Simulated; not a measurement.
## Ga2O3 (C2/m): the host for defect calculations

Before any defect goes in: Ga2O3 (C2/m) at rest, and how it screens a charge.

Main program and level: unnamed code; plane-wave PAW DFT, r2SCAN; relaxation of the host's cell and atoms; PAW set soft_1, in the first sound run; inputs show where later runs differ.

## Step 1: Starting point

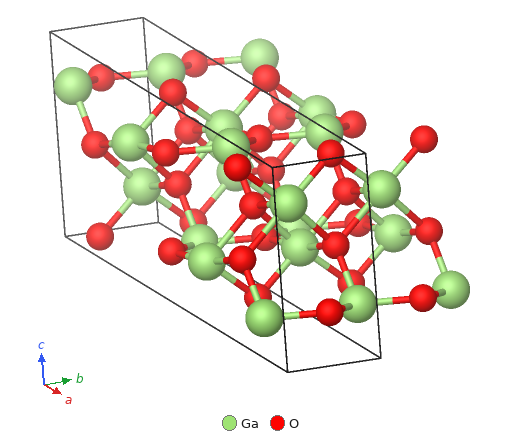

Start, viewed slightly off an axis; gallium green, oxygen red. 1×2×1 cells are drawn. This picture shows the conventional cell, with its axes. Some periodic images of atoms are drawn too.

## Step 2: Host cell relaxation

Lattice and positions are set free, within the symmetry that the program keeps.

Input file cell/input.yaml:

```yaml
crystal:
  lattice:
    - [6.1402367, -1.5237837, 0.0]
    - [6.1402367, 1.5237837, 0.0]
    - [-1.3841309, 0.0, 5.6503489]
  atoms:
    - { symbol: Ga, position: [0.3411617, 0.3411617, 0.68526966] }
    - { symbol: Ga, position: [0.6588383, 0.6588383, 0.31473034] }
    - { symbol: Ga, position: [0.9095256, 0.9095256, 0.205214] }
    - { symbol: Ga, position: [0.0904744, 0.0904744, 0.794786] }
    - { symbol: O, position: [0.50353087, 0.50353087, 0.74333591] }
    - { symbol: O, position: [0.49646913, 0.49646913, 0.25666409] }
    - { symbol: O, position: [0.82662894, 0.82662894, 0.43676984] }
    - { symbol: O, position: [0.17337106, 0.17337106, 0.56323016] }
    - { symbol: O, position: [0.16450498, 0.16450498, 0.10915408] }
    - { symbol: O, position: [0.83549502, 0.83549502, 0.89084592] }
basis:
  ecutwfc: 500
  xc_grid: 2
hamiltonian:
  xc: r2scan
  pseudopotentials: { kind: paw, paw: { folder: soft_1 } }
kpoints:
  mp_grid: { grid: [9, 9, 5] }
scf:
  occupations: { method: fixed }
  max_iter: 100
relax:
  f_tol: 0.005
  max_steps: 60
  cell: {}
output:
  forces: true
  stress: true
checkpoint:
  write: "../cell.run"
  compress: false
  write_wavefunctions: false
  write_every: 100000
```

Command:

```bash
$ dft run input.yaml --threads 32 --pin off --max-ram 84787MiB --backend cuda --events-out ev --progress --plain --runs-dir out --max-vram 78GiB
```

Numbers of over 12 decimals in the logs are rounded to 6 here.

Log:

```text
[... repeated set-up lines and file paths are left out, and long positions are rounded to six places ...]
basis.fft_grid_basis auto: the FFT boxes are laid along the combinations [[1, -1, 0], [0, 1, 0], [0, 0, 1]] of the cell's own vectors, 3.048, 6.326 and 5.817 Å long. The dense box has 24×48×45 points. [...]
Engine: dft, aarch64-unknown-linux-gnu
Pseudopotentials: kind: paw
Pseudopotential: Ga, paw, valence charge 13, recommended cutoff 500 eV (meta_gga), soft_1/Ga.paw
Pseudopotential: O, paw, valence charge 6, recommended cutoff 500 eV (meta_gga), soft_1/O.paw
Functional definition: r2SCAN
  parameter k0 = 0.174
  parameter k1 = 0.065
  parameter a1 = 4.9479
  exchange = r2scan_x(k0 = k0, k1 = k1, a1 = a1)
  correlation = r2scan_c
[...]
Crystal: 10 atoms, lattice volume = 105.734 Å³
Basis set: ecut = 500 eV, 2681 PW (Γ), FFT grids on a1−a2, a2, a3, exchange–correlation on 48×96×90 points (8 copies of the dense FFT grid, shifted against one another)
Bands: 54, of which v1, the nominal top of the filled ones, is band 44 counted from 1 (43 counted from 0)
Symmetry: 4 space group operations
Space group: C2/m (ITA 12), of the structure as read, at distance tolerance 4.7e-5 Å
k-points: 115 of 405
Non-local potential: Ga, projectors of the file, l = 0: 2, l = 1: 2, l = 2: 3, l = 3: 1
Non-local potential: O, projectors of the file, l = 0: 2, l = 1: 2, l = 2: 1
PAW form: soft (Blöchl's): semilocal exchange-correlation on the pseudo side does not see the compensation charge
PAW frozen core: Ga, regenerated for the run's functional (the file was generated under x = pbe(κ = 0.804, μ = 0.219515), c = pbe(β = 0.066725))
PAW frozen core: O, regenerated for the run's functional (the file was generated under x = pbe(κ = 0.804, μ = 0.219515), c = pbe(β = 0.066725))
PAW one-centre angular grid: Ga, 590 points (default); XC on 160 Gauss nodes
PAW one-centre angular grid: O, 302 points (default); XC on 160 Gauss nodes
Initial density: superposition of atomic densities (chi_scale 0.1, normalization cell, long waves kept (reshape's long-wave potential 0.03 eV rms))
Initial wavefunctions: pseudopotential atomic-orbital guess
[...]
Functional: x = r2scan, c = r2scan; τ floored in thin density (d = 2e-4 eV/Å³)
SCF iter   1: F=—  HF=-18579.944688 eV  |Δ(HF+E_count)|=         —  Δρ=1.31e-1  dr2=8.64e0  dr2_τ=6.37e-1  Hψ=18514
preconditioner: auto → Resta (q_TF=auto, 2.646 Å⁻¹)  ε∞=3.9  [insulator: Δε(μ)=3.235 eV  Ē_g=19.889 eV  n_scr=34 (ndim 8)  ℏωp=33.9 eV  f_vac=0.000  ε∞_Penn≈3.9]
SCF iter   2: F=—  HF=-18578.215269 eV  |Δ(HF+E_count)|=    1.73e0  Δρ=6.07e-2  dr2=1.80e0  dr2_τ=6.66e-2  Hψ=12695
SCF iter   3: F=—  HF=-18577.912891 eV  |Δ(HF+E_count)|=   3.02e-1  Δρ=1.64e-2  dr2=1.97e-1  dr2_τ=8.82e-3  Hψ=9900
automatic band count: iteration 3 solves 52 bands in place of 54: the levels show a gap, and the empty bands left out lie too high to hold charge; the band table lists the bands solved (type scf.n_extra_bands for more)
[...]
SCF 1 converged in 10 iterations: F = -18577.866842 eV  dr2 = 3.02e-8
  greatest PAW one-centre occupation: 0.996 electrons in one spin orbital (limit 2), on the Ga atom at site 0 (counted from 0), in its partial waves of l = 2
relax step   1: F+E_penalty+E_count = -18577.86684250 eV  Δ(F+E_penalty+E_count) = +0.000e0 eV  max|allowed force component| = 7.423e-2 eV/Å  Δτ_max = 0.0000 Å  P = -1.543 GPa  Ω = 105.734 Å³  (10 SCF iters, dr2 threshold 1.00e-7 eV, accepted)
[... the SCF cycles and remarks between the steps are left out from here to the last step ...]
relax step   2: F+E_penalty+E_count = -18577.87069020 eV  Δ(F+E_penalty+E_count) = -3.848e-3 eV  max|allowed force component| = 3.940e-2 eV/Å  Δτ_max = 0.0030 Å  P = -0.660 GPa  Ω = 105.302 Å³  energy of the carried Pulay correction = +4.176e-4 eV  (5 SCF iters, dr2 threshold 1.00e-6 eV, accepted)
relax step   3: F+E_penalty+E_count = -18577.87178668 eV  Δ(F+E_penalty+E_count) = -1.096e-3 eV  max|allowed force component| = 6.455e-3 eV/Å  Δτ_max = 0.0026 Å  P = +0.030 GPa  Ω = 104.987 Å³  energy of the carried Pulay correction = +7.230e-4 eV  (5 SCF iters, dr2 threshold 1.00e-6 eV, accepted)
relax step   4: F+E_penalty+E_count = -18577.87175309 eV  Δ(F+E_penalty+E_count) = +3.359e-5 eV  max|allowed force component| = 1.156e-2 eV/Å  Δτ_max = 0.0017 Å  P = -0.012 GPa  Ω = 105.027 Å³  energy of the carried Pulay correction = +6.842e-4 eV  (7 SCF iters, dr2 threshold 1.01e-8 eV, accepted)
relax step   5: F+E_penalty+E_count = -18577.87177845 eV  Δ(F+E_penalty+E_count) = -2.536e-5 eV  max|allowed force component| = 2.063e-3 eV/Å  Δτ_max = 0.0009 Å  P = +0.002 GPa  Ω = 105.015 Å³  energy of the carried Pulay correction = +6.963e-4 eV  (6 SCF iters, dr2 threshold 8.35e-9 eV, accepted)
[...]
iter 1 solved again at ethr=2.17e-8 eV; its pass at ethr=3.10e-3 eV (dr2=1.91e-5 eV) is discarded
SCF iter   1: F=—  HF=-18577.870729 eV  |Δ(HF+E_count)|=         —  Δρ=2.61e-5  dr2=1.12e-7  dr2_τ=2.20e-7  Hψ=36164
[...]
SCF iter   2: F=—  HF=-18577.871086 eV  |Δ(HF+E_count)|=   3.57e-4  Δρ=1.50e-5  dr2=5.01e-8  dr2_τ=1.77e-8  Hψ=9818
SCF iter   3: F=—  HF=-18577.871086 eV  |Δ(HF+E_count)|=   3.47e-8  Δρ=2.06e-6  dr2=2.04e-9  dr2_τ=5.63e-10  Hψ=10567
SCF iter   4: F=—  HF=-18577.871086 eV  |Δ(HF+E_count)|=   3.51e-9  Δρ=4.50e-7  dr2=1.75e-10  dr2_τ=1.84e-11  Hψ=10772
SCF iter   5: F=-18577.871086 eV  HF=-18577.871086 eV  |Δ(HF+E_count)|=  1.35e-10  Δρ=1.72e-7  dr2=1.98e-11  dr2_τ=5.91e-13  Hψ=29973
SCF 6 converged in 5 iterations: F = -18577.871086 eV  dr2 = 1.98e-11
[...]
relax step   6: F+E_penalty+E_count = -18577.87108612 eV  Δ(F+E_penalty+E_count) = +6.923e-4 eV  max|allowed force component| = 2.061e-3 eV/Å  Δτ_max = 0.0000 Å  P = +0.004 GPa  Ω = 105.015 Å³  stress off target by 1.99e-2 GPa  SCF on the basis re-selected at this cell (its energy is not comparable with the rows above)  (5 SCF iters)
basis re-selected at this cell: Δ(F+E_penalty+E_count) = +6.923e-4 eV, ΔP = +0.001 GPa vs the last step (what re-selecting the basis moved, of the pressure what is left beyond the Pulay correction that the steps carried, after the strain that the cell walked [...]
SCF converged after 5 iterations
Free energy (F): -18577.871086 eV
Harris-Foulkes:  -18577.871086 eV  (|F-HF|=1.46e-11)
Internal energy: -18577.871086 eV  (E = F + TS)
E sigma→0 (E₀):  -18577.871086 eV
Fermi energy:    7.652325 eV
--- Per-component energies (eV) ---
  E_band       = -160.930434
  E_kinetic    = 1467.823790
  E_local      = -7012.757537  (includes V_loc(G=0)·N_el)
  E_nonlocal   = -26.175438
  E_hartree    = 4113.741541
  E_xc         = -651.099043
  E_vxc        = -836.423813  (∫ρ·V_xc dr)
  E_paw        = -9056.832971  (= ΣΔE_a)
  E_vpaw       = -2030.964216  (= ΣTr[D̂ρ^β])
  E_aug_tail   = 0.001753  (compensation charges beyond the density's cutoff)
  E_vtau       = 50.081846  (kinetic-family band-sum trace: ∫τ·v_τ [+ j·A + Jᵃ·Aᵃ] dr)
  E_ewald      = -7409.769273
  E_core_change = -2.803908  (= ΣΔE_core)
  E_smearing   = -0.000000  (= −TS)
  E_closure    = 0.000000  (closes the sum)
  Σ components = -18577.871086   (vs F -18577.871086, Δ=0.00e0)
--- Forces (eV/Å), atoms counted from 1 ---
  atom   1  Ga    -0.00077921     0.00000000     0.00042962
  atom   2  Ga     0.00077921    -0.00000000    -0.00042962
  atom   3  Ga     0.00150506    -0.00000000    -0.00027862
  atom   4  Ga    -0.00150506     0.00000000     0.00027862
  atom   5  O      0.00206138    -0.00000000    -0.00083245
  atom   6  O     -0.00206138     0.00000000     0.00083245
  [... 4 more lines of this table ...]
  max |Σ_I F_I| component: 2.17e-19 eV/Å
--- Stress (GPa, compression-positive) ---
        0.019844       0.000000      -0.001715
        0.000000       0.000265      -0.000000
       -0.001694      -0.000000      -0.008466
  P = ⅓ Tr σ = 0.0039 GPa (0.039 kbar)
--- Band table (eV; the first three rows and the last of 115) ---
  k-point 0: bands = ["-12.1609", "-11.0221", "-11.0036", "-10.8801", "-10.4310", "-10.4110", "-5.5587", "-5.5033", "-5.4983", "-5.4398", [... rest cut ...]
  k-point 1: bands = ["-12.0921", "-11.1592", "-11.0052", "-10.8211", "-10.4806", "-10.3730", "-5.5467", "-5.5054", "-5.4995", "-5.4378", [... rest cut ...]
--- Relaxed structure (5 steps of the walk, 5 accepted, 1 SCFs on fresh bases) ---
  F+E_penalty+E_count = -18577.87108612 eV   max|allowed force component| = 2.061e-3 eV/Å   (the final SCF, on the basis selected at the relaxed cell)
  cell:  # Å, volume = 105.0150 Å³
    - [6.126595, -1.519480, -0.00261505]
    - [6.126595, 1.519480, -0.00261505]
    - [-1.383462, 3.0349216602467774e-18, 5.640952]
  atoms:
    - { symbol: Ga, position: [0.341291, 0.341291, 0.685546] }
    - { symbol: Ga, position: [0.658709, 0.658709, 0.314454] }
    - { symbol: Ga, position: [0.909476, 0.909476, 0.205193] }
    - { symbol: Ga, position: [0.090524, 0.090524, 0.794807] }
    - { symbol: O, position: [0.503746, 0.503746, 0.743804] }
    - { symbol: O, position: [0.496254, 0.496254, 0.256196] }
  [... 4 more lines of this table ...]
```

Elapsed: 6.3 s, on 1 × NVIDIA GB200 with 32 threads of Arm Neoverse V2, shared host; peak memory 1 GiB.

Step by step:

| step | energy less that of the first step (eV) | largest force component (eV/Å) | pressure (GPa) | volume (Å³) |
| --- | --- | --- | --- | --- |
| 1 | 0.0000 | 0.0742 | -1.54 | 105.73 |
| 2 | -0.0038 | 0.0394 | -0.66 | 105.30 |
| 3 | -0.0049 | 0.0065 | 0.03 | 104.99 |
| 4 | -0.0049 | 0.0116 | -0.01 | 105.03 |
| 5 | -0.0049 | 0.0021 | 0.00 | 105.01 |
| 6* | -0.0042 | 0.0021 | 0.00 | 105.01 |

Relaxation steps marked * repeat the geometry before them on a plane-wave basis chosen anew for their cell, so energy and pressure can jump there.

Forces are held to the 4 operations that the run works with; a distortion that breaks them can't arise in this run.

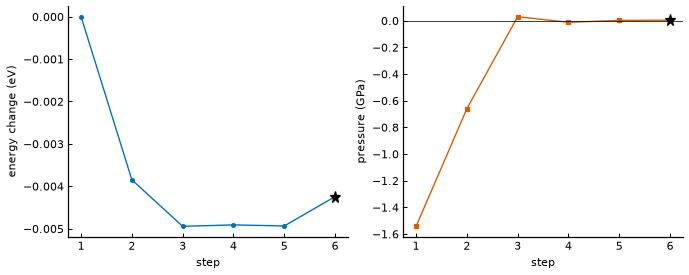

Energy and pressure along the relaxation. Stars mark steps on a basis chosen anew.

| cell as run | before | after | change |
| --- | --- | --- | --- |
| a (Å) | 6.326 | 6.312 | -0.2 % |
| b (Å) | 6.326 | 6.312 | -0.2 % |
| c (Å) | 5.817 | 5.808 | -0.2 % |
| α (°) | 103.35 | 103.39 | +0.0 % |
| β (°) | 103.35 | 103.39 | +0.0 % |
| γ (°) | 27.87 | 27.86 | -0.1 % |
| volume (Å³/atom) | 10.57 | 10.50 | -0.7 % |

Numbers from this step:

| Quantity | Value |
| --- | --- |
| pressure | 0.003881 GPa |

The relaxation ends with a largest force component of 0.0021 eV/Å and a pressure of 0.00 GPa.

## Step 3: Dielectric tensors of the host

The response to a uniform electric field gives the electronic dielectric tensor.

This step: plane-wave PAW DFPT, PBEsol; dielectric tensors, Born charges and zone-centre modes of the host; PAW set soft_1.

Input file eps/input.yaml:

```yaml
crystal:
  lattice:
    - [6.1265954155, -1.5194804787, -0.0026150466]
    - [6.1265954155, 1.5194804787, -0.0026150466]
    - [-1.3834622942, 0.0, 5.6409524212]
  atoms:
    - { symbol: Ga, position: [0.3412914738, 0.3412914738, 0.6855455686] }
    - { symbol: Ga, position: [0.6587085262, 0.6587085262, 0.3144544314] }
    - { symbol: Ga, position: [0.9094760976, 0.9094760976, 0.2051927019] }
    - { symbol: Ga, position: [0.0905239024, 0.0905239024, 0.7948072981] }
    - { symbol: O, position: [0.5037459962, 0.5037459962, 0.7438036944] }
    - { symbol: O, position: [0.4962540038, 0.4962540038, 0.2561963056] }
    - { symbol: O, position: [0.8266685284, 0.8266685284, 0.4364762482] }
    - { symbol: O, position: [0.1733314716, 0.1733314716, 0.5635237518] }
    - { symbol: O, position: [0.1641900411, 0.1641900411, 0.1091184621] }
    - { symbol: O, position: [0.8358099589, 0.8358099589, 0.8908815379] }
basis:
  ecutwfc: 420
hamiltonian:
  xc: pbesol
  pseudopotentials: { kind: paw, paw: { folder: soft_1 }, xc_functional: pbe }
kpoints:
  mp_grid: { grid: [8, 8, 4] }
scf:
  occupations: { method: fixed }
  max_iter: 100
phonons:
  method: dfpt
  dielectric: true
  rigid_motions: translations
```

Log:

```text
[...]
Crystal: 10 atoms, lattice volume = 105.015 Å³
Basis set: ecut = 420 eV, 2041 PW (Γ), exchange–correlation on 90×90×80 points (8 copies of the dense FFT grid, shifted against one another)
Bands: 54, of which v1, the nominal top of the filled ones, is band 44 counted from 1 (43 counted from 0)
Symmetry: 4 space group operations
k-points: 132 of 256 (irreducible under 1 space group operation, time reversal used)
[...]
SCF iter   1: F=—  HF=-18344.102295 eV  |Δ(HF+E_count)|=         —  Δρ=1.17e-1  dr2=6.51e0  Hψ=20836
[...]
SCF iter   2: F=—  HF=-18342.454121 eV  |Δ(HF+E_count)|=    1.65e0  Δρ=5.26e-2  dr2=1.37e0  Hψ=13822
[...]
SCF iter  13: F=-18341.862711 eV  HF=-18341.862711 eV  |Δ(HF+E_count)|=  3.64e-12  Δρ=1.65e-7  dr2=2.70e-11  Hψ=44763
SCF 1 converged in 13 iterations: F = -18341.862711 eV  dr2 = 2.70e-11
[...]
the response reads at least the filled bands of the reference SCF and the lowest empty band at each k-point, and that SCF's band table does not vouch for those bands. The notice of the band table in this run's record says why
[...]
NSCF: frozen V_eff on 1 k-points
[...]
NSCF: frozen V_eff on 78 k-points, pencils in batches of 32, up to order 216
[...]
DFPT response loops at q = (0, 0, 0) (fractional): preconditioner auto → Resta (q_TF=auto, 2.649 Å⁻¹)  ε∞=5.1 (no band partly filled); β = 1.00, the filter's whole step (`scf.mixing.beta` (0.50) is not read by the response loops at its default; [...]
[...]
DFPT response loops at Γ: preconditioner auto → Resta (q_TF=auto, 2.649 Å⁻¹)  ε∞=5.1 (no band partly filled); β = 1.00, the filter's whole step (`scf.mixing.beta` (0.50) is not read by the response loops at its default; [...]
── the response to a field inside a basis, on 10×10×6 k-points: an SCF that follows is theirs, and a resumed run solves both again ──
[...]
Bands: 45, of which v1, the nominal top of the filled ones, is band 44 counted from 1 (43 counted from 0)
k-points: 165 of 600
[...]
Eigensolver: Dense (165 Hₖ)
SCF iter   1: F=—  HF=-18341.685953 eV  |Δ(HF+E_count)|=         —  Δρ=8.27e-4  dr2=1.68e-4
[...]
SCF 1 converged in 6 iterations: F = -18341.686074 eV  dr2 = 7.12e-9
[...]
SCF converged after 13 iterations
[...]
-1.44613   -0.00000   -0.05802
        -0.00000   -2.10203    0.00000
        -0.03288    0.00000   -2.51398
    site 9:
        -1.44613   -0.00000   -0.05802
        -0.00000   -2.10203    0.00000
        -0.03288    0.00000   -2.51398
  Z* charge neutrality: 1.932e-2 e pre-enforcement
  solved inside a basis spanned on kpoints, on 10×10×6 k-points, its susceptibility summed on 12×12×6: ε∞ is read to err by 2.0e-2, Z* by 2.2e-2 e (field_mesh: kpoints solves on kpoints); Z* is corrected for what the basis lacks
  optical modes at Γ without the LO–TO term, one row a degenerate level:
      ω (cm⁻¹)  modes    IR ((D/Å)²/amu)
        105.58      1             0.0000
        107.58      1             0.0000
        141.49      1             0.0000
        147.01      1             0.1106
        160.98      1             0.0000
        186.63      1            11.2263
        187.49      1             0.0000
        245.48      1             8.2877
        269.87      1             0.4949
        293.38      1            14.4611
        310.92      1             0.0000
        337.91      1             0.0000
        342.47      1             0.0000
        346.08      1             4.9207
        383.18      1             0.0000
        419.13      1            29.2712
        443.03      1            24.1871
        453.00      1             0.0000
        466.85      1             0.0000
        558.42      1            32.2771
        610.54      1             0.0000
        638.77      1             0.0000
        641.59      1             0.0000
        648.84      1            13.1842
        669.25      1             8.5971
        722.11      1             5.0084
        741.74      1             0.0000
  optical modes at Γ + LO–TO along q̂ = [1.0000, 0.0000, 0.0000]:
      ω (cm⁻¹)  modes    IR ((D/Å)²/amu)
        105.58      1             0.0000
        107.58      1             0.0000
        141.49      1             0.0000
        147.01      1             0.1106
        160.98      1             0.0000
        187.49      1             0.0000
        189.51      1            10.7541
[...]
optical modes at Γ + LO–TO along q̂ = [0.0000, 1.0000, 0.0000]:
      ω (cm⁻¹)  modes    IR ((D/Å)²/amu)
[...]
optical modes at Γ + LO–TO along q̂ = [0.0000, 0.0000, 1.0000]:
      ω (cm⁻¹)  modes    IR ((D/Å)²/amu)
[...]
443.03      1            24.1871
        453.00      1             0.0000
        465.59      1            23.3031
        466.85      1             0.0000
        610.54      1             0.0000
        638.72      1            21.7370
        638.77      1             0.0000
        641.59      1             0.0000
        648.84      1            13.1842
        684.61      1             6.9890
        741.74      1             0.0000
        768.96      1            29.9600
```

Run time: 28 s. Hardware: 1 × NVIDIA GB200 with 32 threads; peak memory 5.5 GiB.

The column dr2 measures how far the density is from self-consistency, as an energy; F and HF (Harris–Foulkes) agree once it is small.

Electronic dielectric tensor:

```
4.07 0.00 0.00
0.00 4.18 0.00
0.00 0.00 4.18
```

Static dielectric tensor:

```
11.02  0.00 -0.83
 0.00 10.83  0.00
-0.83  0.00 13.62
```

The principal values of the electronic dielectric tensor are 4.07, 4.18 and 4.18. The principal values of the static dielectric tensor are 10.77, 10.83 and 13.87.

(Part 1 of 2 ends here.)

[Logs are printed without paths, hosts, clocks, repeated set-up lines and the standing remarks that a program may print on its own settings, such as how far it seeks lower states.]

[Hosts, paths, dates, database ids (printed as entryN), source tags and the programs' standing remarks are cut or masked in the printed files.]

[Runs of the host that timed out are not shown.]

[For some hosts the program warned that the k-mesh of the response run may be too coarse for force constants and the static dielectric constant; such warnings are not always shown.]

[The program warned that the k-mesh of a response run behind this text may be too coarse: force constants, and the static dielectric constant and all else formed from them, are not shown converged.]
